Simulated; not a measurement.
# Tuning the hybrid under G0W0: GaN (F-43m), part 2 of 2

Aim: G0W0 for GaN (F-43m) as the exact-exchange fraction of the start is raised.

G0W0 on a series of starts, plane waves, PAW. Known limits of the many-body steps: not at the basis limit; no spin-orbit coupling.

So far. Step 5 (Start PBE with 60 % screened exact exchange): Against the run with 8×8×8 mesh, 95 empty bands, screening to 150 eV, PAW set soft_1 files on PBE with 20 % screened exact exchange, the gap moves by +0.88 eV, while the start moved by +2.20 eV.

### Step 6. Start PBE with 75 % screened exact exchange

This step: G0W0 on PBE, screened, (fraction 0.75, omega 0.2078 1/A), plane waves, PAW; PAW set soft_1.

Input file input.yaml:

```yaml
crystal:
  lattice:
    - [0.0, 2.2535006075, 2.2535006075]
    - [2.2535006075, 0.0, 2.2535006075]
    - [2.2535006075, 2.2535006075, 0.0]
  atoms:
    - { symbol: Ga, position: [0.0, 0.0, 0.0] }
    - { symbol: "N", position: [0.75, 0.75, 0.75] }
kpoints:
  mp_grid: { grid: [8, 8, 8] }
hamiltonian:
  xc:
    exchange: pbe
    correlation: pbe
    exx: { coeff: 0.75, omega: 0.2078 }
  pseudopotentials: { kind: paw, paw: { folder: soft_1 } }
scf:
  occupations: { method: fixed }
gw:
  n_empty_bands: 95
  ecut_chi: 150.0
  qp_bands: [v2, c2]
  qp_kpoints: band_edges
  screening: { model: contour_deformation }
```

Run with:

```console
$ dft run input.yaml --threads 4 --pin off --max-ram 138240MiB --backend cuda --events-out ev --progress --plain --runs-dir out --devices 1 --max-vram 26GiB
```

Numbers of over 12 decimals in the logs are rounded to 6 here.

The program printed:

```text
GPUs: using 1 of 1 available (devices: 1).
[...]
GPU FFT provider: cuFFT
GPU libraries: cuBLAS 13.8.2, cuFFT 12.4.0, cuSOLVER 12.3.4
Crystal: 2 atoms, lattice volume = 22.888 Å³
Basis set: ecut = 420 eV, 459 PW (Γ)
Bands: 13, of which v1, the nominal top of the filled ones, is band 9 counted from 1 (8 counted from 0)
Symmetry: 24 space group operations
[...]
k-points: 29 of 512 (time reversal used)
[...]
1    10     13.9040   -10.0979    -3.5523   -13.5421  0.8663    13.7960    13.7960  root
     1    11     21.5738    -7.3430    -4.3355   -11.1911  0.8673    21.0876    21.0864  root
[...]
28     8      2.4055   -21.0854     2.7595   -19.7013  0.8316     3.7695     3.7809  root
    28     9      2.7945   -19.8959     2.5410   -18.6010  0.8351     4.0317     4.0406  root
    28    10     17.2012    -8.1891    -3.8175   -11.8600  0.8643    17.0546    17.0545  root
    28    11     21.2866   -10.5688    -4.6382   -14.5037  0.8457    20.5862    20.5834  root
[key lines of the parts left out:]
Free energy (F): -4169.859299 eV
Fermi energy:    6.975397 eV
```

Run time: 27 s. Hardware: 1 × NVIDIA H100 80GB HBM3 (shared by 3 runs) with 4 threads of AMD EPYC 7R13 (Zen 3), shared host; peak memory 1.4 GiB; 46 s of CPU time.

This step gave:

```yaml
bands_summed: 104
rpa_eps_infinity_on_this_mesh_eigenvalues: 3.255, 3.255, 3.255
plane_waves_in_the_screening_matrix: 113
g0w0_gap_on_the_mesh: 4.505 eV
k_of_the_valence_top: 0, 0, 0
k_of_the_conduction_bottom: 0, 0, 0
starting_gap_on_the_mesh: 5.779 eV
least_direct_g0w0_gap_on_the_computed_points: 4.505 eV
```

Against the run with 8×8×8 mesh, 95 empty bands, screening to 150 eV, PAW set soft_1 files on PBE with 60 % screened exact exchange, the gap moves by +0.31 eV, while the start moved by +0.89 eV.

### Step 7. Start PBE with 90 % screened exact exchange

This step: G0W0 on PBE, screened, (fraction 0.9, omega 0.2078 1/A), plane waves, PAW; PAW set soft_1.

Changes to input.yaml since step 6:

```diff
@@ -14,3 +14,3 @@
     correlation: pbe
-    exx: { coeff: 0.75, omega: 0.2078 }
+    exx: { coeff: 0.9, omega: 0.2078 }
   pseudopotentials: { kind: paw, paw: { folder: soft_1 } }
```

The program printed:

```text
GPUs: using 1 of 1 available (devices: 1).
[...]
GPU FFT provider: cuFFT
GPU libraries: cuBLAS 13.8.2, cuFFT 12.4.0, cuSOLVER 12.3.4
Crystal: 2 atoms, lattice volume = 22.888 Å³
Basis set: ecut = 420 eV, 459 PW (Γ)
Bands: 13, of which v1, the nominal top of the filled ones, is band 9 counted from 1 (8 counted from 0)
Symmetry: 24 space group operations
[...]
k-points: 29 of 512 (time reversal used)
[...]
1    10     14.2276    -9.7732    -3.4955   -12.9814  0.8756    13.9404    13.9401  root
     1    11     22.0409    -7.2021    -4.1772   -10.6282  0.8767    21.2922    21.2899  root
[...]
28     8      1.6741   -21.0304     2.5903   -20.3755  0.8432     3.5905     3.6094  root
    28     9      2.1301   -19.9649     2.3956   -19.3358  0.8465     3.8816     3.8966  root
    28    10     17.4570    -7.9170    -3.7072   -11.3469  0.8739    17.1800    17.1796  root
    28    11     21.9418   -10.3797    -4.4554   -13.7159  0.8569    20.8284    20.8225  root
[key lines of the parts left out:]
Free energy (F): -4170.413849 eV
Fermi energy:    6.389310 eV
```

Elapsed: 28 s, on 1 × NVIDIA H100 80GB HBM3 (shared by 3 runs) with 4 threads; peak memory 1.4 GiB.

Numbers from this step:

- bands summed: 104
- RPA ε∞ on this mesh (eigenvalues): 3.027, 3.027, 3.027
- plane waves in the screening matrix: 113
- G0W0 gap on the mesh: 4.802 eV
- k of the valence top: 0, 0, 0
- k of the conduction bottom: 0, 0, 0
- starting gap on the mesh: 6.690 eV
- least direct G0W0 gap on the computed points: 4.802 eV

Against the run with 8×8×8 mesh, 95 empty bands, screening to 150 eV, PAW set soft_1 files on PBE with 75 % screened exact exchange, the gap moves by +0.30 eV, while the start moved by +0.91 eV.

### Step 8. The series

All with 8×8×8 mesh, 95 empty bands, screening to 150 eV, PAW set soft_1 files. The hybrids mix exact exchange into PBE, at short range alone; the row at zero is PBE. Times are wall times on 1 × NVIDIA H100 80GB HBM3 (shared by 3 runs) with 4 threads of AMD EPYC 7R13 (Zen 3), shared host, good to a factor of about two.

```tsv
exact-exchange fraction	starting gap (eV)	G0W0 gap (eV)	shift (eV)	mean RPA ε∞	time
0	1.72	2.84	+1.12	5.95	18 s
0.1	2.20	3.09	+0.89	5.24	23 s
0.2	2.70	3.32	+0.62	4.73	21 s
0.6	4.89	4.20	−0.70	3.53	20 s
0.75	5.78	4.51	−1.27	3.26	27 s
0.9	6.69	4.80	−1.89	3.03	28 s
```

The parts of the quasiparticle energy at the two band edges (eV; QP = start + Σx + Σc − Vxc):

```tsv
run	edge	start	Σx	Σc	Vxc	Z	QP
PBE	valence top	9.64	-23.84	2.95	-20.27	0.77	9.02
PBE	conduction bottom	11.36	-11.61	-3.60	-15.71	0.80	11.86
PBE with 90 % screened exact exchange	valence top	6.39	-23.18	2.17	-22.63	0.86	8.01
PBE with 90 % screened exact exchange	conduction bottom	13.08	-9.56	-3.45	-12.74	0.88	12.81
```

For a hybrid start, Vxc holds its share of exact exchange.

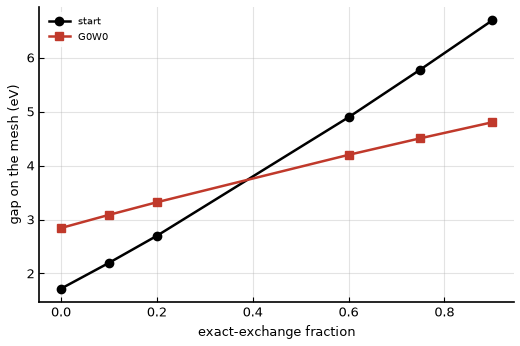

Starting and G0W0 gaps against the exact-exchange fraction.

### Step 9. Results

- PBE: start 1.72 eV, G0W0 2.84 eV
- PBE with 10 % screened exact exchange: start 2.20 eV, G0W0 3.09 eV
- PBE with 20 % screened exact exchange: start 2.70 eV, G0W0 3.32 eV
- PBE with 60 % screened exact exchange: start 4.89 eV, G0W0 4.20 eV
- PBE with 75 % screened exact exchange: start 5.78 eV, G0W0 4.51 eV
- PBE with 90 % screened exact exchange: start 6.69 eV, G0W0 4.80 eV
- known limits: not at the basis limit; no spin-orbit coupling

In words: From 0 to 0.9 the starting gap changes by +4.97 eV and the G0W0 gap by +1.96 eV, while the mean ε∞ goes from 5.95 to 3.03. The correction changes sign near 0.39, where start and G0W0 agree at about 3.73 eV. Against experiment, by G0W0@PBE: the direct gap of 2.84 eV lies −0.39 eV from the measured 3.23 eV (exciton, 300 K, on 3C-SiC/Si(001), 2022). An exciton line or allowed optical edge lies below the quasiparticle gap by the binding energy; a forbidden edge can push the onset above it. The fundamental gap at the top of the series is 4.80 eV. These are gaps on a coarse mesh. The calculation has static nuclei and no excitons; a measured gap holds zero-point and thermal motion, which mostly lowers it. Against the values above the computed gap that would widen the miss. Too strong a screening could explain it: the start's gap is only 1.72 eV, and one shot does not repair that. Bands and cutoff are finite, so the gap is not at the basis limit. The miss can reach some tenths of an eV and take either sign; the mesh is an error of its own. The many-body steps are scalar-relativistic: spin-orbit coupling is not in them.

[Paths, hosts, dates, memory and timing lines, banners, echoed tables and standing remarks are left out of the program output.]

[Logs are printed without paths, hosts, clocks, repeated set-up lines and the standing remarks that a program may print on its own settings, such as how far it seeks lower states.]

[Runs of the session that timed out or met a known fault of the program may be left out.]

[Cells called generated may have been cut or substituted from an entry of the Crystallography Open Database or the Materials Project.]

[Hosts, paths, dates, database ids (printed as entryN), source tags and the programs' standing remarks are cut or masked in the printed files.]
